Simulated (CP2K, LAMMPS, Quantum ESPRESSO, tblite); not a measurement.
# CP2K runs on glassy 57SiO2-43MgO (mol %) (59 atoms)

Aim: run glassy 57SiO2-43MgO (mol %) (59 atoms) in CP2K and see how near its forces come to a plane-wave reference.

Main program and level: CP2K 2026.2; the method is named at each step.

**1. Starting point**

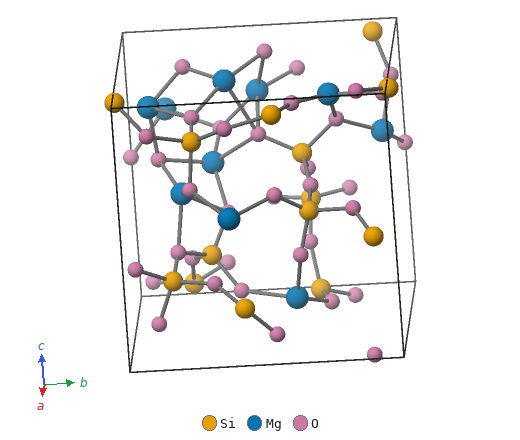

The starting structure, seen slightly off an axis (silicon orange, magnesium blue, oxygen pink). Bonds to atoms that aren't drawn are left out. Some periodic images of atoms are drawn too.

The cell holds 59 atoms: 13 Si, 10 Mg and 36 O. Its edges and angles: a = 9.221 Å, b = 9.221 Å, c = 9.221 Å, α = 90.0°, β = 90.0°, γ = 90.0°. 59 atoms (13 Si, 10 Mg, 36 O) placed at random at 2.46 g/cm³, melted at 4000 K for 10 ps at fixed volume with the Morse and Coulomb pair potential with partial charges (Pedone, Malavasi, Menziani, Cormack and Segre, J. Phys. Chem. B 110, 11780 (2006)). Quenched from 4000 K to 300 K at 5 K/ps and fixed volume, held 10 ps at zero pressure.

The yardstick, on the same geometry:

- method: Kohn-Sham DFT, PBE, SSSP efficiency 1.3.0 pseudopotentials, plane waves (Quantum ESPRESSO 7.5); sssp-pbe-1.3.0-efficiency, cutoffs 60/480 Ry, Γ point
- r.m.s. force component: 1.276 eV/Å
- longest force: 4.587 eV/Å
- pressure: 4.556 GPa
- gap (highest filled to lowest empty level): 2.318 eV
- time: 62 s on 4 MPI ranks of Arm Neoverse V2, shared host
- CPU time: 4.2 min

**2. PBE, DZVP-UZH, 1200/60 Ry, diagonalisation**

Method: Kohn-Sham DFT, PBE, GTH-PBE pseudopotentials, Gaussian and plane waves, DZVP-MOLOPT (UZH set), diagonalisation.

input.inp reads:

```
&GLOBAL
  PROJECT cell
  RUN_TYPE ENERGY_FORCE
  PRINT_LEVEL LOW
&END GLOBAL
&FORCE_EVAL
  METHOD QS
  STRESS_TENSOR ANALYTICAL
  &DFT
    BASIS_SET_FILE_NAME BASIS_MOLOPT_UZH
    POTENTIAL_FILE_NAME POTENTIAL_UZH
    &MGRID
      CUTOFF 1200
      REL_CUTOFF 60
      NGRIDS 5
    &END MGRID
    &QS
      EPS_DEFAULT 1.0E-12
    &END QS
    &SCF
      SCF_GUESS ATOMIC
      EPS_SCF 5.0E-06
      MAX_SCF 200
      ADDED_MOS 14
      &DIAGONALIZATION
        ALGORITHM STANDARD
      &END DIAGONALIZATION
      &SMEAR ON
        METHOD FERMI_DIRAC
        ELECTRONIC_TEMPERATURE [K] 580
      &END SMEAR
      &MIXING
        METHOD BROYDEN_MIXING
        ALPHA 0.3
        NBROYDEN 12
      &END MIXING
      &PRINT
        &RESTART OFF
        &END RESTART
      &END PRINT
    &END SCF
    &XC
      &XC_FUNCTIONAL PBE
      &END XC_FUNCTIONAL
    &END XC
    &PRINT
      &MULLIKEN ON
      &END MULLIKEN
      &HIRSHFELD ON
        SHAPE_FUNCTION DENSITY
      &END HIRSHFELD
      &MO ON
        EIGENVALUES T
        OCCUPATION_NUMBERS T
        MO_INDEX_RANGE 173 196
        &EACH
          QS_SCF 0
        &END EACH
        ADD_LAST NUMERIC
      &END MO
    &END PRINT
  &END DFT
  &SUBSYS
    &CELL
      A 9.22139 0.00000 0.00000
      B 0.00000 9.22139 0.00000
      C 0.00000 0.00000 9.22139
    &END CELL
    &COORD
      Si 3.88147 5.97103 5.79684
      Si 2.21599 1.93926 0.98863
      Si 1.02376 8.45140 9.08076
      Si 3.01669 6.22103 0.78465
      Si 6.87344 6.24353 4.62176
      Si 7.31846 2.48710 7.36346
      Si 1.57870 6.01447 3.55687
      Si 8.34444 5.29999 8.44818
      Si 8.93599 8.47575 4.18928
      Si 7.38218 1.55528 2.56465
      Si 9.14780 4.00817 1.97946
      Si 4.64481 2.74724 2.62754
      Si 7.46269 0.02361 8.91478
      Mg 3.06519 2.90566 5.39802
      Mg 4.41797 0.95322 7.82647
      Mg 0.62171 1.27440 6.66411
      Mg 1.74459 4.48086 7.45725
      Mg 2.77794 8.64302 6.10622
      Mg 4.35554 3.55466 8.59092
      Mg 6.11314 5.59738 1.40543
      Mg 5.59821 1.94940 5.09012
      Mg 8.77443 3.66034 5.02271
      Mg 5.32978 7.07981 8.20694
      O 5.13115 3.68699 1.47118
      O 7.43797 2.33587 5.72178
      O 3.84753 4.54430 6.51989
      O 0.60419 4.71453 3.39209
      O 4.01684 1.14954 5.87965
      O 5.84378 2.46303 7.79078
      O 3.32855 2.00528 2.18473
      O 2.50951 5.94319 2.30738
      O 8.26513 0.37457 3.29231
      O 4.53038 6.65250 0.74988
      O 4.37721 3.37955 4.00420
      O 2.52343 6.04481 4.87424
      O 5.27417 6.26013 5.05434
      O 1.47745 0.52064 0.90407
      O 1.05917 3.03799 1.32834
      O 1.46906 8.98173 7.66952
      O 0.40021 5.79103 7.77824
      O 8.63224 8.21275 9.20286
      O 3.85039 7.19121 6.90784
      O 8.12700 3.67260 7.97724
      O 8.67410 5.00094 0.88737
      O 7.61585 5.16868 5.44007
      O 8.07932 1.05179 7.85211
      O 5.90704 1.70116 3.14034
      O 6.88487 5.91690 8.40520
      O 6.02655 8.94687 8.34130
      O 0.54812 7.27439 3.55005
      O 6.92342 5.86600 3.11240
      O 3.05339 2.11446 8.78264
      O 7.27937 0.97618 1.07125
      O 0.80641 0.03108 5.09307
      O 7.61281 7.77142 4.83939
      O 2.03866 7.30242 0.22104
      O 8.05387 2.98810 2.58789
      O 2.86711 4.88807 9.11433
      O 1.19998 3.12356 6.05255
    &END COORD
    &KIND Si
      BASIS_SET DZVP-MOLOPT-PBE-GTH-q4
      POTENTIAL GTH-PBE-q4
    &END KIND
    &KIND Mg
      BASIS_SET DZVP-MOLOPT-PBE-GTH-q10
      POTENTIAL GTH-PBE-q10
    &END KIND
    &KIND O
      BASIS_SET DZVP-MOLOPT-PBE-GTH-q6
      POTENTIAL GTH-PBE-q6
    &END KIND
  &END SUBSYS
  &PRINT
    &FORCES ON
    &END FORCES
    &STRESS_TENSOR ON
    &END STRESS_TENSOR
  &END PRINT
&END FORCE_EVAL
```

Launch:

```sh
> OMP_NUM_THREADS=1 mpirun -np 4 cp2k.psmp -i input.inp > output.txt
```

Numbers of over 12 decimals in the logs are rounded to 6 here.

Log:

```text
CP2K| version string:                                       CP2K version 2026.2
 CP2K| Input file name                                                 input.inp
 GLOBAL| Basis set file name                                    BASIS_MOLOPT_UZH
 GLOBAL| Potential file name                                       POTENTIAL_UZH
 GLOBAL| Run type                                                   ENERGY_FORCE
 GLOBAL| Total number of message passing processes                             4
 GLOBAL| Number of threads for this process                                    1
 TOTAL NUMBERS AND MAXIMUM NUMBERS
  Total number of            - Atomic kinds:                                   3
                             - Atoms:                                         59
                             - Shell sets:                                    59
                             - Shells:                                       295
                             - Primitive Cartesian functions:                302
                             - Cartesian basis functions:                    776
                             - Spherical basis functions:                    727
  Maximum angular momentum of- Orbital basis functions:                        2
                             - Local part of the GTH pseudopotential:          2
                             - Non-local part of the GTH pseudopotential:      2
 SCF PARAMETERS         Density guess:                                    ATOMIC
                        max_scf:                                             200
                        eps_scf:                                        5.00E-06
                        added MOs                                        14    0
                        Mixing method:                            BROYDEN_MIXING
                                                charge density mixing in g-space
                        Smear method:                                FERMI_DIRAC
                        Electronic temperature [K]:                        580.0
                        Electronic temperature [a.u.]:                  1.84E-03
                        Accuracy threshold:                             1.00E-10
 Extrapolation method: initial_guess
 Number of electrons:                                                        368
 Number of occupied orbitals:                                                184
 Number of molecular orbitals:                                               198
 Number of orbital functions:                                                727
 Number of independent orbital functions:                                    727
 SCF WAVEFUNCTION OPTIMIZATION
  Step     Update method    Convergence         Total energy    Change
     1 NoMix/Diag. 0.30E+00     1.19610263     -1266.5592205605 -1.27E+03
     2 Broy./Diag. 0.30E+00     0.14333712     -1205.1417473924  6.14E+01
     3 Broy./Diag. 0.30E+00     0.05964695     -1254.1881473260 -4.90E+01
     4 Broy./Diag. 0.30E+00     0.01928179     -1265.3191943909 -1.11E+01
[...]
14 Broy./Diag. 0.30E+00     0.00000523     -1264.4333426780  3.49E-05
    15 Broy./Diag. 0.30E+00     0.00000349     -1264.4334336436 -9.10E-05
  *** SCF run converged in    15 steps ***
  Electronic density on regular grids:       -368.0000000013       -0.0000000013
  Core density on regular grids:              367.9999999998       -0.0000000002
  Total charge density on r-space grids:       -0.0000000014
  Total charge density g-space grids:          -0.0000000014
  Overlap energy of the core charge distribution:               9.75784e-07
  Self energy of the core charge distribution:              -3092.865966
  Core Hamiltonian energy:                                    898.440716
  Hartree energy:                                            1162.415247
  Exchange-correlation energy:                               -232.423432
  Electronic entropic energy:                                  -1.6599e-10
  Fermi energy:                                                 0.182782
  Total energy:                                             -1264.433434
  Total energy (extrapolated to T->0):                      -1264.433434
 MO| EIGENVALUES AND OCCUPATION NUMBERS
 MO|
 MO|  Index      Eigenvalue [a.u.]        Eigenvalue [eV]             Occupation
 MO|    173               0.067723               1.842845               2.000000
 MO|    174               0.070423               1.916299               2.000000
 MO|    175               0.072850               1.982345               2.000000
[...]
MO|    195               0.360086               9.798449               0.000000
 MO|    196               0.369004              10.041115               0.000000
 MO| Sum:                                                             368.000000
 MO| E(Fermi):            0.182782 a.u.          4.973751 eV
 !-----------------------------------------------------------------------------!
                     Mulliken Population Analysis
 #  Atom  Element  Kind  Atomic population                           Net charge
       1     Si       1          2.881422                              1.118578
       2     Si       1          2.883206                              1.116794
       3     Si       1          2.870038                              1.129962
[...]
58     O        3          6.968750                             -0.968750
      59     O        3          7.437078                             -1.437078
 # Total charge                            368.000000                 -0.000000
 !-----------------------------------------------------------------------------!
 !-----------------------------------------------------------------------------!
                           Hirshfeld Charges
  #Atom  Element  Kind  Ref Charge     Population                    Net charge
      1       Si     1       4.000          3.533                         0.467
      2       Si     1       4.000          3.496                         0.504
      3       Si     1       4.000          3.481                         0.519
[...]
58       O      3       6.000          6.378                        -0.378
     59       O      3       6.000          6.434                        -0.434
  Total Charge                                                           -0.000
 !-----------------------------------------------------------------------------!
 ENERGY| Total FORCE_EVAL ( QS ) energy [hartree]          -1264.433440
 FORCES| Atomic forces [hartree/bohr]
 FORCES|   Atom     x               y               z               |f|
 FORCES|      1  4.13306991E-02  3.22267743E-03 -4.24150984E-03   4.16725658E-02
 FORCES|      2 -5.31278323E-04 -3.67051621E-03 -6.47688958E-03   7.46358122E-03
 FORCES|      3  2.14436305E-02  3.31514893E-02  2.62259169E-02   4.73988317E-02
[...]
FORCES|     58  4.00812848E-03 -1.86519173E-02 -1.39962208E-02   2.36612196E-02
 FORCES|     59  7.76636577E-03 -1.24495438E-02  4.53294263E-03   1.53575762E-02
 FORCES| Sum     4.06159300E-04 -1.99273553E-02  5.37052449E-03
 FORCES| Total atomic force                                       2.06423591E-02
 STRESS| Analytical stress tensor [bar]
 STRESS|                        x                   y                   z
 STRESS|      x        4.70593758561E+04  -2.11903231533E+03  -1.40679969032E+04
 STRESS|      y       -2.11903231533E+03   5.53419215148E+04  -1.26275174876E+04
 STRESS|      z       -1.40679969032E+04  -1.26275174876E+04   6.72160997781E+04
 STRESS| 1/3 Trace                                             5.65391323830E+04
```

Hardware: 4 MPI ranks of Arm Neoverse V2, shared host.

Banners, paths, timers and routine set-up lines are dropped from the logs unmarked, and long logs keep their key lines alone; longer cuts are marked.

Compared with the plane-wave run:

| Quantity | Value |
| --- | --- |
| r.m.s. force component | 1.234 eV/Å |
| r.m.s. difference of force components | 194.8 meV/Å |
| longest difference of force vectors | 937.5 meV/Å |
| force difference over r.m.s. force | 15.27 % |
| slope of forces against the reference's | 0.9561 |
| correlation of force components | 0.9885 |
| gap (highest filled to lowest empty level) | 2.068 eV |
| gap difference | -0.2505 eV |
| pressure | 5.654 GPa |
| pressure difference | 1.098 GPa |

Length of the force difference by element (eV/Å):

```
element  atoms  mean  most
     Mg     10  0.58  0.94
      O     36  0.20  0.48
     Si     13  0.23  0.50
```

Levels nearest the highest filled one (eV from it): -2.10, -2.02, -1.96, -1.86, -1.74, -1.63, -1.55, -1.51, -1.27, -0.69, -0.27, 0.00, 2.07, 3.75, 4.11, 4.25, 4.73, 4.81, 5.19, 5.40, 5.43, 5.69, 5.86, 6.10.

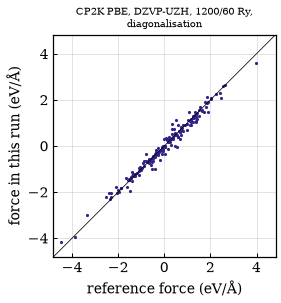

Force components against those of the reference; the line marks equality.

Local excerpt of 9 atoms (numbers count through the whole input) about Mg14, picked at random; x, y, z are measured from there.

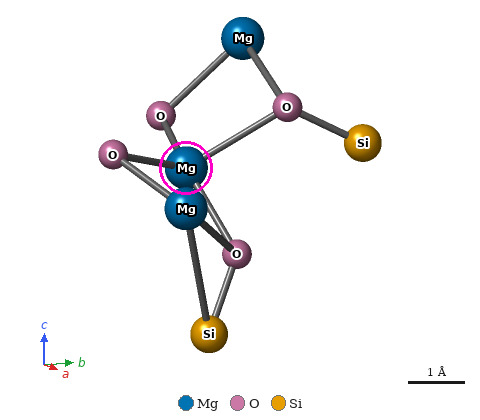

The atoms of the table, within 3.2 Å (arrows a, b, c point along x, y, z); some may hide others; the central atom is ringed.

```
atom      x      y      z  distance (Å)  Hirshfeld charge (e)     Fx     Fy  Fz (eV/Å)
Mg14   0.00   0.00   0.00          0.00                  0.51  -0.37   0.29      -0.62
 O34   1.31   0.47  -1.39          1.97                 -0.36  -0.63   0.62       3.61
 O59  -1.87   0.22   0.65          1.99                 -0.43   0.40  -0.64       0.23
 O28   0.95  -1.76   0.48          2.05                 -0.44  -1.25  -0.71       0.90
 O26   0.78   1.64   1.12          2.13                 -0.34  -1.17  -1.89       1.18
Mg21   2.53  -0.96  -0.31          2.72                  0.56   0.47   0.00      -0.04
Mg17  -1.32   1.58   2.06          2.91                  0.52   0.73  -0.03       1.13
Si12   1.58  -0.16  -2.77          3.19                  0.46   1.24   0.91      -1.51
 Si1   0.82   3.07   0.40          3.20                  0.47   2.13   0.17      -0.22
```

Forces lie 15 % from the reference's.

The difference per atom is largest on Mg (0.58 eV/Å on average, against 0.23 on Si). The forces add up to 1.1 eV/Å instead of zero, usually a sign of too coarse a grid.

**3. GFN1-xTB, OT DIIS**

Method: GFN1-xTB tight binding (the program's own implementation), orbital transformation.

input.inp reads:

```
&GLOBAL
  PROJECT cell
  RUN_TYPE ENERGY_FORCE
  PRINT_LEVEL LOW
&END GLOBAL
&FORCE_EVAL
  METHOD QS
  STRESS_TENSOR ANALYTICAL
  &DFT
    &QS
      METHOD XTB
      &XTB
        GFN_TYPE 1
        DO_EWALD T
        CHECK_ATOMIC_CHARGES F
      &END XTB
    &END QS
    &SCF
      SCF_GUESS ATOMIC
      EPS_SCF 1.0E-06
      MAX_SCF 30
      &OT
        MINIMIZER DIIS
        PRECONDITIONER FULL_SINGLE_INVERSE
      &END OT
      &OUTER_SCF
        EPS_SCF 1.0E-06
        MAX_SCF 8
      &END OUTER_SCF
      &PRINT
        &RESTART OFF
        &END RESTART
      &END PRINT
    &END SCF
    &PRINT
      &MULLIKEN ON
      &END MULLIKEN
      &MO_CUBES
        NHOMO 1
        NLUMO 4
        WRITE_CUBE F
      &END MO_CUBES
    &END PRINT
  &END DFT
  &SUBSYS
    &CELL
      A 9.22139 0.00000 0.00000
      B 0.00000 9.22139 0.00000
      C 0.00000 0.00000 9.22139
    &END CELL
    &COORD
      SCALED
      Si 0.42092 0.64752 0.62863
      Si 0.24031 0.21030 0.10721
      Si 0.11102 0.91650 0.98475
      Si 0.32714 0.67463 0.08509
      Si 0.74538 0.67707 0.50120
      Si 0.79364 0.26971 0.79852
      Si 0.17120 0.65223 0.38572
      Si 0.90490 0.57475 0.91615
      Si 0.96905 0.91914 0.45430
      Si 0.80055 0.16866 0.27812
      Si 0.99202 0.43466 0.21466
      Si 0.50370 0.29792 0.28494
      Si 0.80928 0.00256 0.96675
      Mg 0.33240 0.31510 0.58538
      Mg 0.47910 0.10337 0.84873
      Mg 0.06742 0.13820 0.72268
      Mg 0.18919 0.48592 0.80869
      Mg 0.30125 0.93728 0.66218
      Mg 0.47233 0.38548 0.93163
      Mg 0.66293 0.60700 0.15241
[... 35 atom lines left out ...]
      O 0.22108 0.79190 0.02397
      O 0.87339 0.32404 0.28064
      O 0.31092 0.53008 0.98839
      O 0.13013 0.33873 0.65636
    &END COORD
  &END SUBSYS
  &PRINT
    &FORCES ON
    &END FORCES
    &STRESS_TENSOR ON
    &END STRESS_TENSOR
  &END PRINT
&END FORCE_EVAL
```

Launch:

```sh
> OMP_NUM_THREADS=1 cp2k.psmp -i input.inp > output.txt
```

Log:

```text
CP2K| version string:                                       CP2K version 2026.2
 CP2K| Input file name                                                 input.inp
 GLOBAL| Basis set file name                                           BASIS_SET
 GLOBAL| Potential file name                                           POTENTIAL
 GLOBAL| Run type                                                   ENERGY_FORCE
 GLOBAL| Total number of message passing processes                             1
 GLOBAL| Number of threads for this process                                    1
                  #####   #####        #          ####### ######
                 #     # #     #      #              #    #     #
                 #     # #           #    ##   ##    #    #     #
[... lines left out ...]
 Number of electrons:                                                        288
[... lines left out ...]
  Step     Update method    Convergence         Total energy    Change
[... lines left out ...]
  *** SCF run converged in    20 steps ***
[... lines left out ...]
  Total energy:                                              -205.856217
[... lines left out ...]
  outer SCF loop converged in   1 iterations or   20 steps
[... lines left out ...]
       2     Si         1                 3.088940                      0.911060
       3     Si         1                 3.079834                      0.920166
[...]
58     O          3                 6.680363                     -0.680363
      59     O          3                 6.922429                     -0.922429
 # Total charge                         288.000000                     -0.000000
  Eigenvalues of the occupied subspace spin            1
      -0.45294600     -0.44991709     -0.44578982     -0.43988208
      -0.43865577     -0.43668218     -0.43234595     -0.43125454
      -0.43021826     -0.42690806     -0.42417410     -0.42111006
[...]
-0.13538071     -0.13179023     -0.13047849     -0.12677831
      -0.12437659     -0.11971761     -0.11268289     -0.10180660
 Fermi Energy [eV] :   -2.770298
 ENERGY| Total FORCE_EVAL ( QS ) energy [hartree]           -205.856217
 FORCES| Atomic forces [hartree/bohr]
 FORCES|   Atom     x               y               z               |f|
 FORCES|      1 -8.13713666E-04  3.93278311E-03  1.73924408E-02   1.78500955E-02
 FORCES|      2 -1.02786398E-03  9.44173565E-04 -1.89009395E-02   1.89524005E-02
 FORCES|      3 -8.18157533E-03  1.81016670E-02  1.85808231E-02   2.72002851E-02
[...]
FORCES|     58  2.87748259E-03 -3.41695172E-02 -3.21609444E-02   4.70123618E-02
 FORCES|     59  6.76760614E-03 -9.34650560E-03  3.16160149E-03   1.19646723E-02
 FORCES| Sum     3.90312782E-16 -5.44703171E-16 -2.30718222E-16
 FORCES| Total atomic force                                       7.08714689E-16
 STRESS| Analytical stress tensor [bar]
 STRESS|                        x                   y                   z
 STRESS|      x       -2.33743061510E+04  -6.95120428155E+03  -4.70297006881E+03
 STRESS|      y       -6.95120428155E+03   4.76542089665E+03  -9.61155632703E+02
 STRESS|      z       -4.70297006881E+03  -9.61155632703E+02  -9.52421606334E+03
 STRESS| 1/3 Trace                                            -9.37770043922E+03
```

Against the reference:

```
r.m.s. force component                  : 1.333 eV/Å
r.m.s. difference of force components   : 575.8 meV/Å
longest difference of force vectors     : 2423 meV/Å
force difference over r.m.s. force      : 45.14 %
slope of forces against the reference's : 0.9444
correlation of force components         : 0.9035
pressure                                : -0.9378 GPa
pressure difference                     : -5.494 GPa
```

Against the first run (15 %), the force difference from the reference is 45 %; the model has changed, so this is no error of the program alone.

(Part 1 of 3 ends here.)

[Also dropped from logs without a mark: logging warnings of Python, and SIESTA's first energy breakdown and zero terms.]

[Logs are printed without paths, hosts, clocks, repeated set-up lines and the standing remarks that a program may print on its own settings, such as how far it seeks lower states.]

[Hosts, paths, dates, database ids (printed as entryN), source tags and the programs' standing remarks are cut or masked in the printed files.]
